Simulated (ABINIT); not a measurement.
Input file:

```
# Pseudopotentials
pp_dirpath "./"
pseudos "Fe.GGA_PBE-JTH.xml, Ti.GGA_PBE-JTH.xml"

# Structure
acell 2.976 2.976 2.976 Angstrom
rprim
     1.0000000000     0.0000000000     0.0000000000
     0.0000000000     1.0000000000     0.0000000000
     0.0000000000     0.0000000000     1.0000000000
ntypat 2
znucl 26 22
natom 2
typat 1 2
xcart
     0.0000000000     0.0000000000     0.0000000000
     2.8119124734     2.8119124734     2.8119124734

# Plane-wave basis
ecut 26.0
pawecutdg 48.0

# k points
kptopt 1
ngkpt 4 4 4
nshiftk 1
shiftk 0.0 0.0 0.0

# Exchange and correlation
ixc -116133

# Bands and occupations
nband 19
occopt 3
tsmear 0.05 eV

# Spin
nsppol 2
spinat
     0.0000000000     0.0000000000     3.0000000000
     0.0000000000     0.0000000000     1.0000000000

# SCF cycle
nstep 100
tolvrs 1.0e-9

# Output
iomode 3
prtwf 0
prteig 0
prtebands 0
enunit 2
prtden 1
prtvha 1
prtvclmb 1
prtpot 1
```

Run with:

```sh
abinit run.abi > log 2>&1
```

Below, planes, directions and counts refer to the conventional cell (a = 2.98 Å, b = 2.98 Å, c = 2.98 Å, α = 90.00°, β = 90.00°, γ = 90.00°).

Space group Pm-3m; computed pressure about −11 GPa in this cell; spin-polarised.

Method: ABINIT Kohn-Sham DFT of a periodic cell, PBEsol, JTH PAW PBE v2.0 in ABINIT.

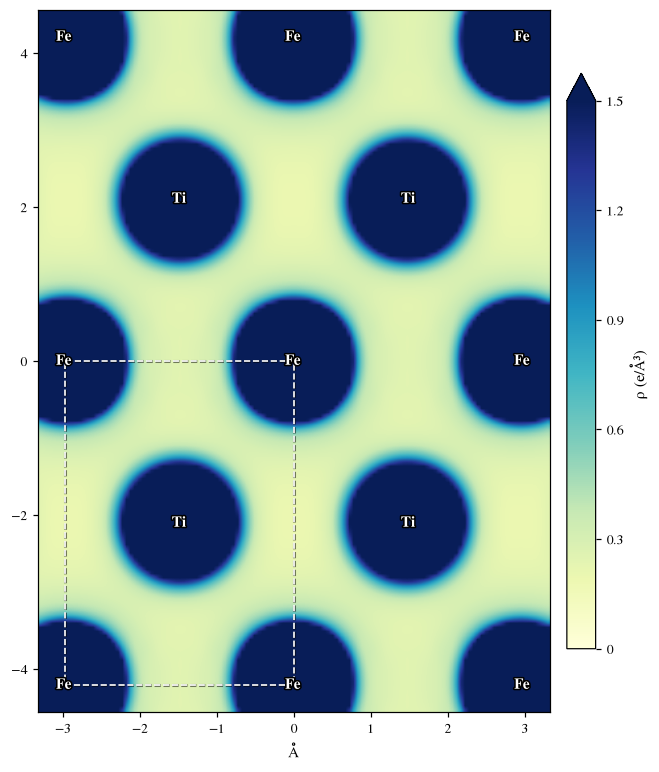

TiFe. Valence pseudo-density on the (101̄) plane of the conventional cell.

### Describe what can be read from this map.

The section cuts through Fe and Ti sites. Ti–Fe (2.58 Å): ρ is about 0.3 e/Å³ halfway. Between the atoms the lowest density in this plane is 0.19 e/Å³.

The PBEsol single point behind this (2 atoms in its input) needed 1.8 min of wall time on one thread of Intel Xeon at 2.5 GHz (Skylake/Cascade Lake). The host was shared with other jobs.
